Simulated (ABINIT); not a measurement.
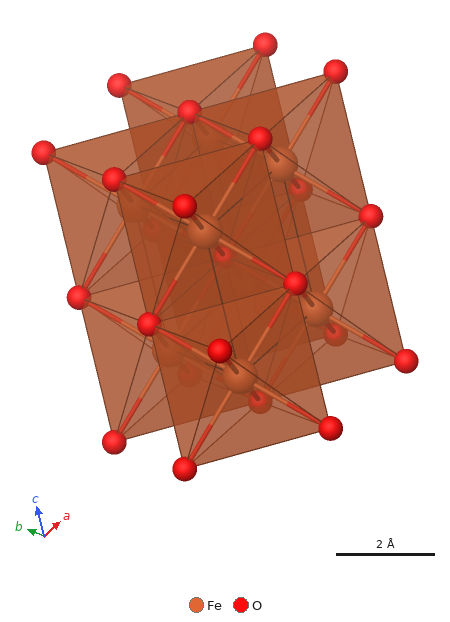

*The structure as given in the input (polyhedral view of the reduced cell, seen slightly off an axis; polyhedra are completed across the faces of the cell). An atom can appear more than once, as a periodic image.*

# FeO: phonon calculation (part 1 of 4)

- system: FeO (R-3m, 2 atoms in the cell)
- method: Kohn-Sham DFT of a periodic cell, revPBE, DFT+U, unnamed-code PAW PBE default generated set, frozen core, spin-polarised (ABINIT 10.8.3)

The structure derives from an entry of the Crystallography Open Database. The geometry was changed: volume scaled by 1.08.

Output
```
.Version 10.8.3 of ABINIT
 DATASET    1 : space group R-3 m (#166); Bravais hR (rhombohedral)
================================================================================
 Values of the parameters that define the memory need for DATASET  1.
     intxc =       0    ionmov =       0      iscf =      17    lmnmax =      31
     lnmax =       9     mgfft =      24  mpssoang =       4    mqgrid =    3001
     natom =       2  nloc_mem =       2    nspden =       2   nspinor =       1
    nsppol =       2      nsym =      12    n1xccc =       1    ntypat =       2
    occopt =       3   xclevel =       2
       mpw =         459          nfft =       13824          nkpt =          65
 PAW method is used; the additional fine FFT grid is defined by:
   mgfftf=        32    nfftf =     32768
================================================================================
================================================================================

 DATASET    2 : space group R-3 m (#166); Bravais hR (rhombohedral)
================================================================================
 Values of the parameters that define the memory need for DATASET  2 (RF).
     intxc =       0      iscf =       7    lmnmax =      31     lnmax =       9
     mgfft =      24  mpssoang =       4    mqgrid =    3001     natom =       2
  nloc_mem =       2    nspden =       2   nspinor =       1    nsppol =       2
      nsym =      12    n1xccc =       1    ntypat =       2    occopt =       3
   xclevel =       2
      nfft =       13824          nkpt =         260
================================================================================
================================================================================

--------------------------------------------------------------------------------
------------- Echo of variables that govern the present computation ------------
--------------------------------------------------------------------------------
 -outvars: echo values of preprocessed input variables --------
            acell      5.9519373003E+00  5.9519373003E+00  5.9519373004E+00 Bohr
              amu      5.58470000E+01  1.59994000E+01
          chkprim           0
      chksymtnons           0
             ecut      1.60000000E+01 Hartree
           getwfk1          0
           getwfk2          1
             iscf1         17
             iscf2          7
                       outvar_i_n : Printing only first  50 k-points.
              ixc          14
           jdtset        1    2
            jpawu      2.57245255E-02  0.00000000E+00 Hartree
                       outvar_i_n : Printing only first  50 k-points.
           kptopt1          1
           kptopt2          2
         kptrlatt        8    0    0      0    8    0      0    0    8
          kptrlen      4.71158106E+01
            lpawu           2      -1
            natom           2
            nband1         20
            nband2         20
           nbdbuf1          4
           nbdbuf2          2
           ndtset           2
            ngfft          24      24      24
          ngfftdg          32      32      32
             nkpt1         65
             nkpt2        260
            nline1          6
            nline2          4
             nqpt1          0
             nqpt2          1
           nspden           2
           nsppol           2
            nstep          80
             nsym          12
           ntypat           2
                       prtocc : prtvol=0, do not print more k-points.
                       1.000000  1.000000  1.000000  1.000000  1.000000  1.000000
                       1.000000  1.000000  1.000000  1.000000  1.000000  0.000000
                       0.000000  0.000000  0.000000  0.000000  0.000000  0.000000
                       0.000000  0.000000
                       1.000000  1.000000  1.000000  1.000000  1.000000  1.000000
                       1.000000  1.000000  1.000000  1.000000  1.000000  0.000000
                       0.000000  0.000000  0.000000  0.000000  0.000000  0.000000
                       0.000000  0.000000
                       1.000000  1.000000  1.000000  1.000000  1.000000  1.000000
                       1.000000  1.000000  1.000000  1.000000  1.000000  0.000000
                       0.000000  0.000000  0.000000  0.000000  0.000000  0.000000
                       0.000000  0.000000
                       1.000000  1.000000  1.000000  1.000000  1.000000  1.000000
                       1.000000  1.000000  1.000000  1.000000  1.000000  0.000000
                       0.000000  0.000000  0.000000  0.000000  0.000000  0.000000
                       0.000000  0.000000
                       1.000000  1.000000  1.000000  1.000000  1.000000  1.000000
                       1.000000  1.000000  1.000000  1.000000  1.000000  0.000000
                       0.000000  0.000000  0.000000  0.000000  0.000000  0.000000
                       0.000000  0.000000
                       1.000000  1.000000  1.000000  1.000000  1.000000  1.000000
                       1.000000  1.000000  1.000000  1.000000  1.000000  0.000000
                       0.000000  0.000000  0.000000  0.000000  0.000000  0.000000
                       0.000000  0.000000
                       1.000000  1.000000  1.000000  1.000000  1.000000  1.000000
                       1.000000  1.000000  1.000000  1.000000  1.000000  0.000000
                       0.000000  0.000000  0.000000  0.000000  0.000000  0.000000
                       0.000000  0.000000
                       1.000000  1.000000  1.000000  1.000000  1.000000  1.000000
                       1.000000  1.000000  1.000000  1.000000  1.000000  0.000000
                       0.000000  0.000000  0.000000  0.000000  0.000000  0.000000
                       0.000000  0.000000
                       1.000000  1.000000  1.000000  1.000000  1.000000  1.000000
                       1.000000  1.000000  1.000000  1.000000  1.000000  0.000000
                       0.000000  0.000000  0.000000  0.000000  0.000000  0.000000
                       0.000000  0.000000
                       1.000000  1.000000  1.000000  1.000000  1.000000  1.000000
                       1.000000  1.000000  1.000000  1.000000  1.000000  0.000000
                       0.000000  0.000000  0.000000  0.000000  0.000000  0.000000
                       0.000000  0.000000
                       1.000000  1.000000  1.000000  1.000000  1.000000  1.000000
                       1.000000  1.000000  1.000000  1.000000  1.000000  0.000000
                       0.000000  0.000000  0.000000  0.000000  0.000000  0.000000
                       0.000000  0.000000
                       1.000000  1.000000  1.000000  1.000000  1.000000  1.000000
                       1.000000  1.000000  1.000000  1.000000  1.000000  0.000000
                       0.000000  0.000000  0.000000  0.000000  0.000000  0.000000
                       0.000000  0.000000
                       1.000000  1.000000  1.000000  1.000000  1.000000  1.000000
                       1.000000  1.000000  1.000000  1.000000  1.000000  0.000000
                       0.000000  0.000000  0.000000  0.000000  0.000000  0.000000
                       0.000000  0.000000
                       1.000000  1.000000  1.000000  1.000000  1.000000  1.000000
                       1.000000  1.000000  1.000000  1.000000  1.000000  0.000000
                       0.000000  0.000000  0.000000  0.000000  0.000000  0.000000
                       0.000000  0.000000
                       1.000000  1.000000  1.000000  1.000000  1.000000  1.000000
                       1.000000  1.000000  1.000000  1.000000  1.000000  0.000000
                       0.000000  0.000000  0.000000  0.000000  0.000000  0.000000
                       0.000000  0.000000
                       1.000000  1.000000  1.000000  1.000000  1.000000  1.000000
                       1.000000  1.000000  1.000000  1.000000  1.000000  0.000000
                       0.000000  0.000000  0.000000  0.000000  0.000000  0.000000
                       0.000000  0.000000
                       1.000000  1.000000  1.000000  1.000000  1.000000  1.000000
                       1.000000  1.000000  1.000000  1.000000  1.000000  0.000000
                       0.000000  0.000000  0.000000  0.000000  0.000000  0.000000
                       0.000000  0.000000
                       1.000000  1.000000  1.000000  1.000000  1.000000  1.000000
                       1.000000  1.000000  1.000000  1.000000  1.000000  0.000000
                       0.000000  0.000000  0.000000  0.000000  0.000000  0.000000
                       0.000000  0.000000
                       1.000000  1.000000  1.000000  1.000000  1.000000  1.000000
                       1.000000  1.000000  1.000000  1.000000  1.000000  0.000000
                       0.000000  0.000000  0.000000  0.000000  0.000000  0.000000
                       0.000000  0.000000
                       1.000000  1.000000  1.000000  1.000000  1.000000  1.000000
                       1.000000  1.000000  1.000000  1.000000  1.000000  0.000000
                       0.000000  0.000000  0.000000  0.000000  0.000000  0.000000
                       0.000000  0.000000
                       1.000000  1.000000  1.000000  1.000000  1.000000  1.000000
                       1.000000  1.000000  1.000000  1.000000  1.000000  0.000000
                       0.000000  0.000000  0.000000  0.000000  0.000000  0.000000
                       0.000000  0.000000
                       1.000000  1.000000  1.000000  1.000000  1.000000  1.000000
                       1.000000  1.000000  1.000000  1.000000  1.000000  0.000000
                       0.000000  0.000000  0.000000  0.000000  0.000000  0.000000
                       0.000000  0.000000
                       1.000000  1.000000  1.000000  1.000000  1.000000  1.000000
                       1.000000  1.000000  1.000000  1.000000  1.000000  0.000000
                       0.000000  0.000000  0.000000  0.000000  0.000000  0.000000
                       0.000000  0.000000
                       1.000000  1.000000  1.000000  1.000000  1.000000  1.000000
                       1.000000  1.000000  1.000000  1.000000  1.000000  0.000000
                       0.000000  0.000000  0.000000  0.000000  0.000000  0.000000
                       0.000000  0.000000
                       1.000000  1.000000  1.000000  1.000000  1.000000  1.000000
                       1.000000  1.000000  1.000000  1.000000  1.000000  0.000000
                       0.000000  0.000000  0.000000  0.000000  0.000000  0.000000
                       0.000000  0.000000
                       1.000000  1.000000  1.000000  1.000000  1.000000  1.000000
                       1.000000  1.000000  1.000000  1.000000  1.000000  0.000000
                       0.000000  0.000000  0.000000  0.000000  0.000000  0.000000
                       0.000000  0.000000
                       1.000000  1.000000  1.000000  1.000000  1.000000  1.000000
                       1.000000  1.000000  1.000000  1.000000  1.000000  0.000000
                       0.000000  0.000000  0.000000  0.000000  0.000000  0.000000
                       0.000000  0.000000
                       1.000000  1.000000  1.000000  1.000000  1.000000  1.000000
                       1.000000  1.000000  1.000000  1.000000  1.000000  0.000000
                       0.000000  0.000000  0.000000  0.000000  0.000000  0.000000
                       0.000000  0.000000
                       1.000000  1.000000  1.000000  1.000000  1.000000  1.000000
                       1.000000  1.000000  1.000000  1.000000  1.000000  0.000000
                       0.000000  0.000000  0.000000  0.000000  0.000000  0.000000
                       0.000000  0.000000
                       1.000000  1.000000  1.000000  1.000000  1.000000  1.000000
                       1.000000  1.000000  1.000000  1.000000  1.000000  0.000000
                       0.000000  0.000000  0.000000  0.000000  0.000000  0.000000
                       0.000000  0.000000
                       1.000000  1.000000  1.000000  1.000000  1.000000  1.000000
                       1.000000  1.000000  1.000000  1.000000  1.000000  0.000000
                       0.000000  0.000000  0.000000  0.000000  0.000000  0.000000
                       0.000000  0.000000
                       1.000000  1.000000  1.000000  1.000000  1.000000  1.000000
                       1.000000  1.000000  1.000000  1.000000  1.000000  0.000000
                       0.000000  0.000000  0.000000  0.000000  0.000000  0.000000
                       0.000000  0.000000
                       1.000000  1.000000  1.000000  1.000000  1.000000  1.000000
                       1.000000  1.000000  1.000000  1.000000  1.000000  0.000000
                       0.000000  0.000000  0.000000  0.000000  0.000000  0.000000
                       0.000000  0.000000
                       1.000000  1.000000  1.000000  1.000000  1.000000  1.000000
                       1.000000  1.000000  1.000000  1.000000  1.000000  0.000000
                       0.000000  0.000000  0.000000  0.000000  0.000000  0.000000
                       0.000000  0.000000
                       1.000000  1.000000  1.000000  1.000000  1.000000  1.000000
                       1.000000  1.000000  1.000000  1.000000  1.000000  0.000000
                       0.000000  0.000000  0.000000  0.000000  0.000000  0.000000
                       0.000000  0.000000
                       1.000000  1.000000  1.000000  1.000000  1.000000  1.000000
                       1.000000  1.000000  1.000000  1.000000  1.000000  0.000000
                       0.000000  0.000000  0.000000  0.000000  0.000000  0.000000
                       0.000000  0.000000
                       1.000000  1.000000  1.000000  1.000000  1.000000  1.000000
                       1.000000  1.000000  1.000000  1.000000  1.000000  0.000000
                       0.000000  0.000000  0.000000  0.000000  0.000000  0.000000
                       0.000000  0.000000
                       1.000000  1.000000  1.000000  1.000000  1.000000  1.000000
                       1.000000  1.000000  1.000000  1.000000  1.000000  0.000000
                       0.000000  0.000000  0.000000  0.000000  0.000000  0.000000
                       0.000000  0.000000
                       1.000000  1.000000  1.000000  1.000000  1.000000  1.000000
                       1.000000  1.000000  1.000000  1.000000  1.000000  0.000000
                       0.000000  0.000000  0.000000  0.000000  0.000000  0.000000
                       0.000000  0.000000
                       1.000000  1.000000  1.000000  1.000000  1.000000  1.000000
                       1.000000  1.000000  1.000000  1.000000  1.000000  0.000000
                       0.000000  0.000000  0.000000  0.000000  0.000000  0.000000
                       0.000000  0.000000
                       1.000000  1.000000  1.000000  1.000000  1.000000  1.000000
                       1.000000  1.000000  1.000000  1.000000  1.000000  0.000000
                       0.000000  0.000000  0.000000  0.000000  0.000000  0.000000
                       0.000000  0.000000
                       1.000000  1.000000  1.000000  1.000000  1.000000  1.000000
                       1.000000  1.000000  1.000000  1.000000  1.000000  0.000000
                       0.000000  0.000000  0.000000  0.000000  0.000000  0.000000
                       0.000000  0.000000
                       1.000000  1.000000  1.000000  1.000000  1.000000  1.000000
                       1.000000  1.000000  1.000000  1.000000  1.000000  0.000000
                       0.000000  0.000000  0.000000  0.000000  0.000000  0.000000
                       0.000000  0.000000
                       1.000000  1.000000  1.000000  1.000000  1.000000  1.000000
                       1.000000  1.000000  1.000000  1.000000  1.000000  0.000000
                       0.000000  0.000000  0.000000  0.000000  0.000000  0.000000
                       0.000000  0.000000
                       1.000000  1.000000  1.000000  1.000000  1.000000  1.000000
                       1.000000  1.000000  1.000000  1.000000  1.000000  0.000000
                       0.000000  0.000000  0.000000  0.000000  0.000000  0.000000
                       0.000000  0.000000
                       1.000000  1.000000  1.000000  1.000000  1.000000  1.000000
                       1.000000  1.000000  1.000000  1.000000  1.000000  0.000000
```

The revPBE+U phonon run behind this took 18 min on one thread of Arm Neoverse V1. The host was shared with other jobs, which can slow a run.
